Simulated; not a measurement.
Single-point calculation of CH5SSn

System: CH5SSn, multiplicity 2, SMILES [CH3][SnH][SH].
Method: UKS LC-wPBE/def2-TZVPP.

The geometry comes from this level: PBE0-D4/def2-TZVP.

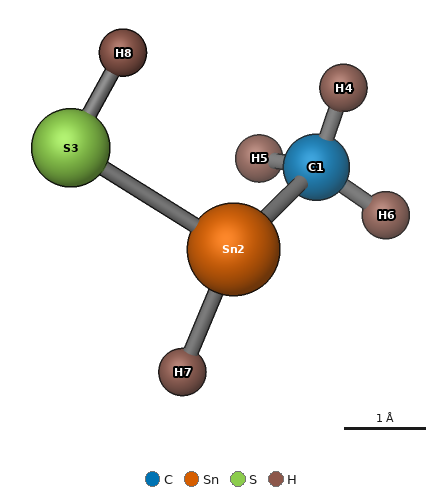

Figure 1. The structure as given in the input (ball-and-stick view, seen at a tilt; atoms are numbered from 1 in the order of the input). Sticks mark near contacts. Bond lengths as drawn: C–H 1.09 Å, C–Sn 2.16 Å, H–S 1.34 Å, H–Sn 1.73 Å and S–Sn 2.42 Å.

## The input
```yaml
crystal:
  periodic: [false, false, false]
  atoms:
    - {symbol: C, position_ang: [-0.719276, 0.879890, -0.461587]}
    - {symbol: Sn, position_ang: [1.192822, -0.087183, -0.164169]}
    - {symbol: S, position_ang: [0.858427, -1.894172, 1.413768]}
    - {symbol: H, position_ang: [-1.045325, 1.349667, 0.465221]}
    - {symbol: H, position_ang: [-1.435807, 0.113499, -0.760904]}
    - {symbol: H, position_ang: [-0.629773, 1.633323, -1.244039]}
    - {symbol: H, position_ang: [1.671737, -0.930301, -1.596880]}
    - {symbol: H, position_ang: [0.199295, -1.121825, 2.292790]}
basis:
  gaussian: {orbitals: def2-TZVPP}
magnetization: {spin_polarized: true, initial_magnetization: 1}
hamiltonian: {xc: {name: LC-wPBE}}
output: {orbitals: {seedname: orbitals}}
```

Launched with:
```bash
dft run in.yaml --threads 4 --pin off --events-out ev --progress --plain --max-ram 10444MiB
```

## The program's output
```
Functional definition: LC-wPBE
  name "LC-wPBE"
  cite "Vydrov & Scuseria, J. Chem. Phys. 125, 234109 (2006) doi:10.1063/1.2409292"
  cite "Heyd & Scuseria, J. Chem. Phys. 120, 7274 (2004) doi:10.1063/1.1668634"
  cite "Ernzerhof & Perdew, J. Chem. Phys. 109, 3313 (1998) doi:10.1063/1.476928"
  cite "Perdew, Burke & Ernzerhof, Phys. Rev. Lett. 77, 3865 (1996) doi:10.1103/PhysRevLett.77.3865"
  parent pbe
  parameter omega = 0.4/bohr
  exchange = pbe_x_sr(omega) + exact_x_lr(omega)
  correlation = pbe_c
1147 factors; their error is unknown
369 factors; integrals over basis functions are off by at most 2.3e-5 eV
mean field evaluation 1: about -17779.6517 eV, gradient 2.7e1 eV
mean field evaluation 2: about -17781.2208 eV, gradient 2.1e1 eV
mean field evaluation 4: about -17783.2912 eV, gradient 1.0e0 eV
mean field evaluation 8: about -17783.3055 eV, gradient 6.9e-2 eV
mean field evaluation 16: about -17783.2898 eV, gradient 4.3e-4 eV
mean field -17783.28978016 eV, -653.5238454740 hartree, gradient 1.2e-5 eV, S^2 0.755427; 0 other end points of the search recorded, 0 dependent functions left out
reference -17783.28978016 eV, -653.5238454743 hartree; 25, 24 occupied and 168, 169 virtual orbitals, 1147 factors
Total energy: -17783.28978016 eV, -653.5238454743 hartree
```

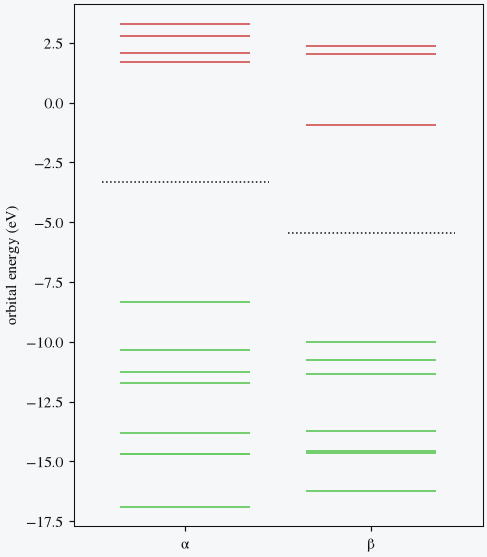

Figure 2. Orbital energies near the frontier for α and β spins; the dotted line parts filled from empty levels, and levels within 0.02 eV of each other stand side by side. α: highest filled −8.34 eV, lowest empty 1.69 eV, 10.03 eV apart; β: highest filled −10.01 eV, lowest empty −0.91 eV, 9.10 eV apart.

## Summary

- outcome: converged
- total energy: −17783.2898 eV
- ⟨S²⟩: 0.755
- SCF solution under orbital rotations: stable
- HOMO (either spin): −8.34 eV
- LUMO (either spin): −0.91 eV
- hardware: 4 threads of Arm Neoverse V2, 23 GiB of memory available, shared host
- wall time: 2.5 s (CPU time 9.3 s)
- peak memory: 0.39 GiB
